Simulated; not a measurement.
# RuGe+ (octet): trial inputs and their diagnosis

3 inputs are run for RuGe+ (octet) as typed; the log has to tell whether the result can be used and what must change.

Program: an electronic-structure code, Gaussian basis. Level of theory: the settings change from run to run. These are calculated values, not measurements.

11 further runs of the same task are left out: 5 that didn't finish, 6 set aside as unsound or not needed. Runs told in other sessions of the task aren't counted.

## 1. The geometry

The geometry is a PBE0/def2-TZVP stationary point (not a proven minimum) of the parent state, kept for this charge and spin. No spin-orbit coupling is included. Elements past krypton take def2 core potentials. The filled d shell of Ge may be among the frozen orbitals whatever the setting's name suggests.

2 atoms, charge 1, spin multiplicity 8.

Atoms are counted from 1 here; the program's logs count them from 0.

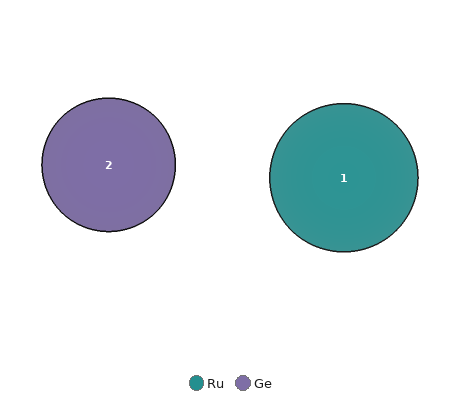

The structure; ruthenium teal, germanium purple; atoms are numbered from 1 in the order of the file.

Coordinates:

```xyz
2
GeRu
Ru    0.00000    0.00000    0.00000
Ge    0.00000    0.00000    2.52880
```

## 2. Try 1

File in.yaml:

```yaml
crystal:
  periodic: [false, false, false]
  atoms:
    - {symbol: Ru, position_ang: [0.000000, 0.000000, 0.000000]}
    - {symbol: Ge, position_ang: [0.000000, 0.000000, 2.528800]}
basis:
  gaussian: {orbitals: def2-mTZVP}
total_charge: 1
magnetization: {spin_polarized: true, initial_magnetization: 8}
correlation: {method: bccd_t, electrons: outside_noble_gas}
scf: {omitted_lower_state_checks: [cluster_reference]}
output: {forces: true}
```

Run with:

```sh
dft run in.yaml --threads 1 --pin off --events-out ev --progress --plain --max-ram 2393MiB
```

Output:

```text
Error: a molecule whose nuclei and cores have a total charge of 48 cannot have a net charge of 1 together with 8 unpaired electrons
```

It took 0.03 s on 1 thread of Arm Neoverse V1, shared host.

**Diagnosis.** The run was refused. The number of unpaired electrons doesn't fit the electron count. Cure: make charge and initial_magnetization agree.

## 3. Try 2

File in.yaml:

```yaml
crystal:
  periodic: [false, false, false]
  atoms:
    - {symbol: Ru, position_ang: [0.000000, 0.000000, 0.000000]}
    - {symbol: Ge, position_ang: [0.000000, 0.000000, 2.528800]}
basis:
  gaussian: {orbitals: def2-SVP}
total_charge: 1
magnetization: {spin_polarized: false, initial_magnetization: 7}
correlation: {method: fic_mrcisd_q, electrons: outside_noble_gas, active_space: {window: {electrons: 9, orbitals: 9}, states: [{multiplicity: 8, weights: [1, 1]}], root: 2}}
```

The command is unchanged.

Output:

```text
Error: the active space averages no state 2, counted from zero
```

Run time: 0.03 s. Hardware: 1 thread of Arm Neoverse V1, shared host.

What is wrong: The run was refused. The root asked for lies beyond the states averaged. Cure: average more states or name a lower root.

## 4. Try 3

File in.yaml:

```yaml
crystal:
  periodic: [false, false, false]
  atoms:
    - {symbol: Ru, position_ang: [0.000000, 0.000000, 0.000000]}
    - {symbol: Ge, position_ang: [0.000000, 0.000000, 2.528800]}
basis:
  gaussian: {orbitals: def2-mTZVP}
total_charge: 1
magnetization: {spin_polarized: false, initial_magnetization: 7}
correlation: {active_space: {ras: {orbitals: [2, 7, 42], electrons: 8, max_holes: 2, max_particles: 2}, fixed_orbitals: true}}
accuracy: high
```

Launched as before.

Output:

```text
Functional definition: HF
  name "HF"
  cite "Fock, Z. Phys. 61, 126 (1930) doi:10.1007/BF01340294"
  parent pbe
  exchange = exact_x
  correlation = 0
1232 factors; integrals over basis functions are off by at most 4.4e-9 eV
mean field evaluation 1: about -59025.4899 eV, gradient 1.5e1 eV
mean field evaluation 2: about -59025.6410 eV, gradient 1.5e1 eV
mean field evaluation 4: about -59026.3819 eV, gradient 3.2e0 eV
mean field evaluation 8: about -59026.4233 eV, gradient 2.3e-1 eV
mean field evaluation 16: about -59026.4241 eV, gradient 1.4e-6 eV
mean field evaluation 32: about -59026.4241 eV, gradient 1.2e-8 eV
mean field evaluation 64: about -59026.2797 eV, gradient 1.1e0 eV
mean field evaluation 96: about -59025.9616 eV, gradient 4.7e-1 eV
mean field evaluation 128: about -59026.4167 eV, gradient 8.6e-1 eV
mean field evaluation 160: about -59026.2272 eV, gradient 2.1e-1 eV
mean field evaluation 192: about -59026.3181 eV, gradient 3.7e-2 eV
mean field evaluation 224: about -59025.9235 eV, gradient 9.1e-6 eV
mean field evaluation 256: about -59025.6229 eV, gradient 9.7e-1 eV
mean field evaluation 288: about -59026.4214 eV, gradient 3.0e-1 eV
mean field -59026.42410215 eV, -2169.1810762066 hartree, gradient 4.4e-8 eV, S^2 15.750000; 18 other end points of the search recorded, 0 dependent functions left out
reference -59026.42410215 eV, -2169.1810762066 hartree; 27, 20 occupied and 42, 49 virtual orbitals, 1232 factors
Error: 8 electrons in 51 orbitals form no window around the highest filled level of the reference
```

It took 15 s on 1 thread of Arm Neoverse V1, shared host.

What is wrong: The run stopped with an error. The electron count of the restricted space is wrong. Fix: count the correlated electrons again.

## 5. Summary

```csv
try,level,ended,cause,time
1,BCCD(T) on UHF/def2-mTZVP,refused,the number of unpaired electrons doesn't fit the electron count,0.03 s
2,"MRCISD+Q(9,9)/def2-SVP",refused,the root asked for lies beyond the states averaged,0.03 s
3,CISD/def2-mTZVP,stopped by an error,the electron count of the restricted space is wrong,15 s
```

2 refused, 1 stopped by an error.
